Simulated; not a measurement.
# Charge state 0 of Hf_Sr in SrO (Fm-3m), part 2 of 2

Aim: the structure, spin and electronic states of Hf_Sr in SrO (Fm-3m) with charge 0. The model is a cell of 54 host atoms with 1 Sr taken out and 1 Hf put in.

Plane-wave PAW DFT, r2SCAN; relaxation and single points of a defect supercell.

So far: Set-up; Relaxation, r2SCAN.

## (3) Single point

Level of this step: plane-wave PAW DFT, r2SCAN; single point of a neutral defect supercell on the structure relaxed with r2SCAN; PAW set soft_1.

Defect states can disperse in a cell of this size, so the energy is taken again at a 2×2×2 shifted mesh, on the relaxed structure. This run also reports how far each state near the gap is spread.

The sampling is now a 2×2×2 shifted mesh.

Input file q0.point/input.yaml:

```yaml
crystal:
  checkpoint: "../q0.relax.run"
  host: checkpoint
basis:
  ecutwfc: 500
  xc_grid: 2
hamiltonian:
  xc: r2scan
  pseudopotentials: { kind: paw, paw: { folder: soft_1 } }
kpoints:
  mp_grid: { grid: [2, 2, 2], shift: [0.5, 0.5, 0.5] }
scf:
  occupations: { method: fermi_dirac, width: 0.01 }
  max_iter: 100
output:
  forces: true
  eigenvalues: true
  charged_corrections:
    epsilon: 3.86
    static_epsilon: 21.43
    defect_position: [0.5, 0.5, 0.5]
  eigenstates: { localisation: true }
  populations: true
  band_densities: [{ bands: [v1, v1] }, { bands: [c1, c1] }]
  write_density: true
  write_potential: true
  volumetric_format: npy
checkpoint:
  read: "../q0.relax.run"
  write: "../q0.point.run"
  compress: false
  write_wavefunctions: false
  write_every: 100000
```

Started as:

```
> dft run input.yaml --threads 4 --pin off --max-ram 15073MiB --backend cpu --events-out ev --progress --plain --runs-dir out
```

Numbers of over 12 decimals in the logs are rounded to 6 here.

The program printed:

```text
[...]
crystal.checkpoint: the structure is that of <dir>, a `relax` run, at its step 16: its result, under r2scan at a charge of 0 e; 54 atoms read, 0 with a starting moment; crystal.structure_sha256 for this input is
[...]
Crystal: 54 atoms, lattice volume = 927.516 Å³
Basis set: ecut = 500 eV, 23505 PW (Γ), exchange–correlation on 160×160×160 points (8 copies of the dense FFT grid, shifted against one another)
Bands: 278, of which v1, the nominal top of the filled ones, is band 224 counted from 1 (223 counted from 0)
Symmetry: 1 space group operations
[...]
k-points: 4 of 8 (time reversal used)
[...]
SCF iter   8: F=-123607.799662 eV  HF=-123607.799662 eV  |F-HF|=2.52e-8  |Δ(HF+E_count)|=   7.33e-8  Δρ=1.51e-6  dr2=1.99e-8  dr2_τ=2.54e-9  ethr=2.23e-11  ⟨swp⟩=23.0  Hψ=11384  notcnv=0
SCF 1 converged in 8 iterations: F = -123607.799662 eV  dr2 = 1.99e-8
  Residual-converged pass: ⟨swp⟩=2.0  Hψ=1156  notcnv=0  max |occ|·‖R‖ = 6.8e-9 eV (tolerance 1.0e-8 eV)  dr2=1.99e-8  dr2_τ=2.54e-9  dr2_onsite=2.05e-8  max |Δocc| = 9.6e-14
[...]
SCF converged after 8 iterations
Free energy (F): -123607.799662 eV
[...]
Internal energy: -123607.797750 eV  (E = F + TS)
E sigma→0 (E₀):  -123607.798706 eV
Entropy (-TS):   -0.001912 eV (-0.035 meV/atom)
Fermi energy:    11.797260 eV
[...]
--- Forces (eV/Å), atoms counted from 1 ---
  atom   1  Sr    -0.00805800    -0.01162098     0.00286744
  atom   2  O     -0.00187570     0.00352282    -0.00423740
  [... 24 atoms left out ...]
  atom  27  Hf     0.00135161     0.00547210     0.00135637
  [... 2 atoms left out ...]
  atom  30  O     -0.01926969     0.07148494    -0.02377371
  atom  31  Sr     0.01921922    -0.01938708     0.01725520
  [... 1 atom left out ...]
  atom  33  Sr    -0.08123442     0.07688427     0.08564844
  atom  34  O      0.03382675     0.00102022     0.00128019
  [... 1 atom left out ...]
  atom  36  O     -0.01859861    -0.03543226     0.01431036
  [... 8 atoms left out ...]
  atom  45  Sr     0.03203824     0.08610629    -0.07943164
  atom  46  O      0.01952032    -0.03630017     0.05243949
  [... 1 atom left out ...]
  atom  48  O      0.03843613    -0.01956393    -0.07275745
  [... 3 atoms left out ...]
  atom  52  O     -0.05169825    -0.00035912     0.02904841
  [... 2 atoms left out ...]
  max |Σ_I F_I| component: 5.89e-3 eV/Å
--- Band table (eV) ---
[...]
[... further k-points left out ...]
--- Löwdin populations: 54 sites ---
  site symbol       q [e]
     0     Sr      8.3306
     1      O      7.3579
  [... 24 atoms left out ...]
    26     Hf     24.7772
  [... 2 atoms left out ...]
    29      O      7.1514
    30     Sr      8.3219
  [... 1 atom left out ...]
    32     Sr      8.3240
    33      O      7.1525
  [... 1 atom left out ...]
    35      O      7.1543
  [... 8 atoms left out ...]
    44     Sr      8.3237
    45      O      7.1543
  [... 1 atom left out ...]
    47      O      7.1547
  [... 3 atoms left out ...]
    51      O      7.1512
  [... 2 atoms left out ...]
  spilling = 0.020271 (of n_electrons = 448.000000)
--- Band densities, each state counted as filled ---
  window                                       electrons  max residual (eV)  cut levels
  bands: [v1, v1]                               2.000000             3.6e-9           0
  bands: [c1, c1]                               2.000000             4.9e-4           0
```

Elapsed: 85 s, on 4 threads of Intel Xeon 6975P-C (Granite Rapids), shared host; peak memory 6 GiB; 4.8 min of CPU time.

Under r2SCAN at a 2×2×2 shifted mesh the largest force component on this structure is 0.13 eV/Å, so it isn't at rest in these settings.

States next to the filling edge at the first k-point, on the run's own zero (eigenstates.tsv). The participation number counts the atoms that a state is spread over, of 54; bands count from 0.

```csv
spin,band,energy (eV),occupation,participation,largest share on,share
both,218,7.503,2.00,15.0,O28,0.14
both,219,7.512,2.00,17.2,O10,0.11
both,220,7.515,2.00,13.7,O28,0.14
both,221,7.591,2.00,18.7,O28,0.08
both,222,7.597,2.00,18.8,O28,0.09
both,223,11.767,1.91,44.7,Sr17,0.04
both,224,11.827,0.10,44.8,Sr49,0.04
both,225,11.891,0.00,44.2,Sr17,0.04
both,226,12.163,0.00,49.7,Sr49,0.03
both,227,12.327,0.00,47.6,Sr51,0.03
both,228,12.352,0.00,46.4,Sr3,0.03
```

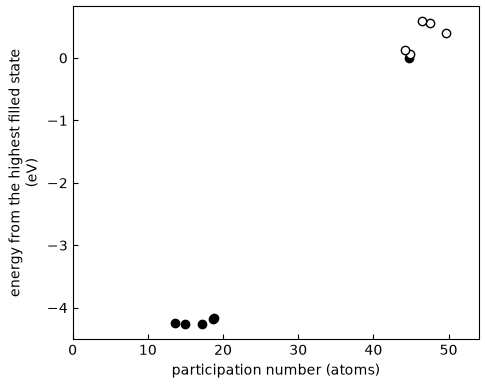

States next to the filling edge at the first k-point: energy against spread. Filled marks are occupied, open marks empty.

Under r2SCAN at the first k-point of a 2×2×2 shifted mesh, the highest filled state is spread over 45 of 54 atoms, and the lowest empty one, 0.06 eV above it, is spread over 45 of 54 atoms.

Löwdin populations of the atoms near the centre, and their excess over far atoms of the same element, which can also hold differences between inequivalent host sites (the log counts sites from 0):

```csv
atom,distance from the centre (Å),electrons,excess
Hf27,0.01,24.777,-
O52,2.16,7.151,-0.216
O36,2.17,7.154,-0.213
O34,2.17,7.152,-0.215
O48,2.18,7.155,-0.212
O30,2.18,7.151,-0.216
O46,2.19,7.154,-0.213
Sr33,3.62,8.324,-0.004
```

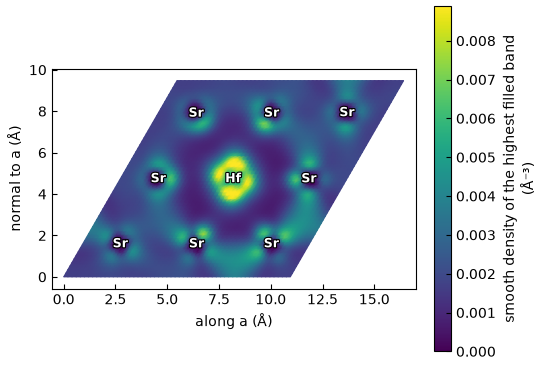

Smooth density of the highest filled band in the ac plane at fractional y = 0.500, through the centre, with atoms of Sr and Hf within 0.45 Å of it.

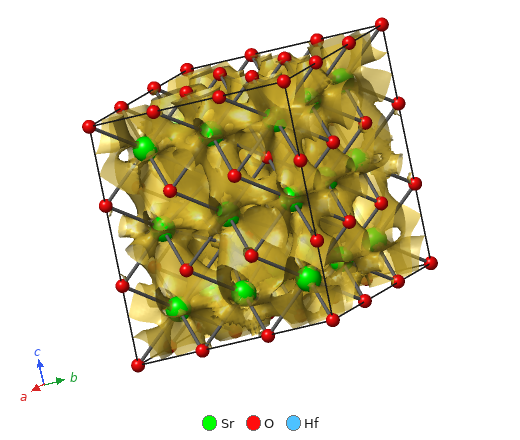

Surface of smooth density of the highest filled band = 0.0021 Å⁻³, which holds about 70 % of the integral of its size. Bonds to atoms that aren't drawn are left out.

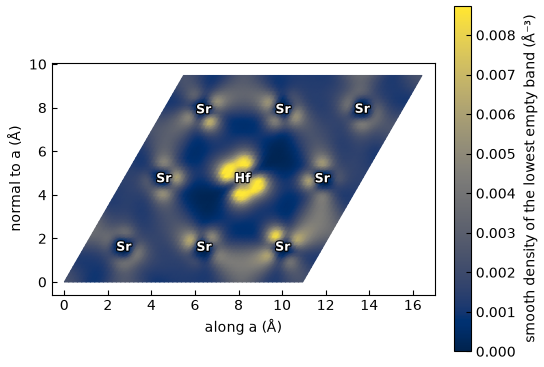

Smooth density of the lowest empty band in the ac plane at fractional y = 0.500, through the centre, with atoms of Sr and Hf within 0.45 Å of it.

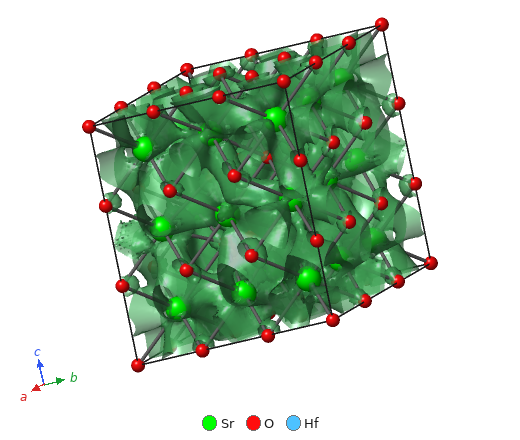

Surface of smooth density of the lowest empty band = 0.0022 Å⁻³, which holds about 70 % of the integral of its size. Bonds to atoms that aren't drawn are left out.

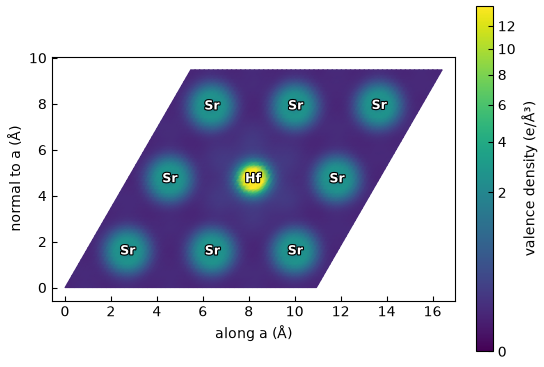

Valence density in the ac plane at fractional y = 0.500, through the centre, with atoms of Sr and Hf within 0.45 Å of it. It is the smooth field of the valence electrons, not physical close to the nuclei. The colour scale is stretched toward low values.

From the caveats of place-levels on the r2SCAN run of this state at a 2×2×2 shifted mesh, each cut to its opening words:

- charge 0: a band-filling correction moves a carrier to the host's band edge, which changes its energy by -0.069 eV
- charge 0: its alignment with the host at atomic sites is doubtful: the cell is too small to show whether the defect's potential has decayed: take a larger one

## (4) Outcome

```
charge                                                                 : 0
total moment                                                           : none, the run has no spin polarisation
energy gained in the first finished relaxation of this state as set up : 2.82 eV, from the randomly displaced start
largest displacement from the ideal sites                              : 0.41 Å
neighbours of Hf27                                                     : O 2.17, O 2.17, O 2.18, O 2.18, O 2.18, O 2.18 Å
move of Hf27 off its site                                              : 0.00 Å
highest filled state at the first k-point                              : spread over 45 of 54 atoms
lowest empty state at the first k-point                                : 0.06 eV above it, spread over 45 of 54 atoms
```

At charge 0 the cell relaxes by 2.82 eV from its start (a figure that depends in part on that start) in its first finished relaxation; after the last one (r2SCAN) atoms stand up to 0.41 Å from the ideal sites; at the first k-point the highest filled state is spread over 45 of 54 atoms and the lowest empty one lies 0.06 eV above it. place-levels (r2SCAN) holds charge 0 at 0 μB (lowest) and 2 μB (0.29 eV over the lowest), and puts (+1/0) at 3.86 eV (with band filling) (no change of the lowest state) and (0/−1) at 3.80 eV (with band filling) (no change of the lowest state) above the valence top, with a gap of 3.80 eV. The energy fell by 2.818 eV from the randomly displaced start; against the sites as typed, O52 ends farthest off, by 0.41 Å, once the mean shift is taken out. Under r2SCAN at a 2×2×2 shifted mesh, the place-levels run that reads this state adds a band-filling term of -0.07 eV, which it does where it finds carriers beyond a band edge of the host. Keep in mind: r2SCAN makes the gap too small and tends to spread out bound carriers; spin–orbit coupling, which can matter with heavy atoms, is left out; force components of up to 0.13 eV/Å remain in a run at the final settings.

[Logs are printed without paths, hosts, clocks, repeated set-up lines and the standing remarks that a program may print on its own settings, such as how far it seeks lower states.]

[Hosts, paths, dates, database ids (printed as entryN), source tags and the programs' standing remarks are cut or masked in the printed files.]

[A defect's name tells the site on which it was built; relaxed atoms can leave that site.]

[For some hosts the program warned that the k-mesh of the response run may be too coarse for force constants and the static dielectric constant; such warnings are not shown here.]
